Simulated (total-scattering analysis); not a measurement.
# Pair distribution function of amorphous ZnSe

2400 atoms of amorphous ZnSe at 300 K were simulated by classical molecular dynamics, Stillinger-Weber II-VI potential (Zhou et al., Phys. Rev. B 88, 085309 (2013)). The density is 4.93 g/cm³. All curves are averages over 8.0 ps. How it was made: 2400 atoms placed at random at 5.1 g/cm³, melted at 2600 K for 8 ps, cooled at 200 K/ps. So fast a quench leaves no time for crystals.

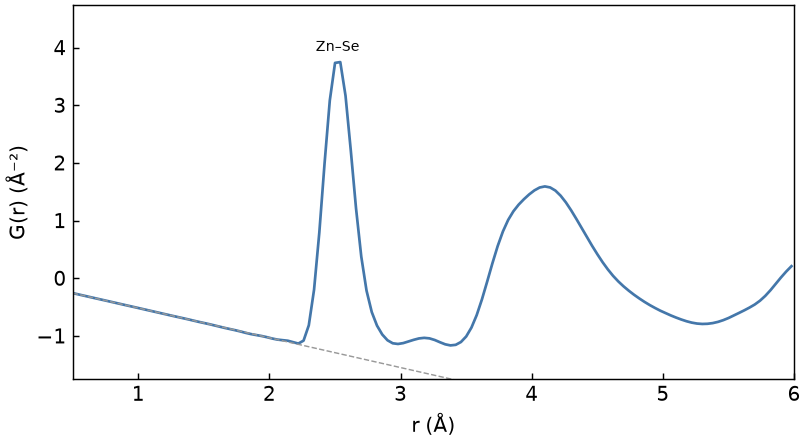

Here the peak at 2.52 Å comes mainly from Zn–Se pairs. Each Zn has 3.9 Se neighbours up to 3.38 Å, the first minimum of that pair's own function. At small r no two atoms meet, and G(r) follows −4πρ₀r (dashed) with ρ₀ = 0.0411 atoms per Å³. Measured curves are checked by that slope. The curve includes the broadening of a measurement up to Q = 30 Å⁻¹ with a Lorch window. It is the one for X-rays.

Measured cost: 3 min on 1 thread of Arm Neoverse V2, shared host (LAMMPS, dynamics of 33700 steps in all, ZnSe, 2400 atoms).
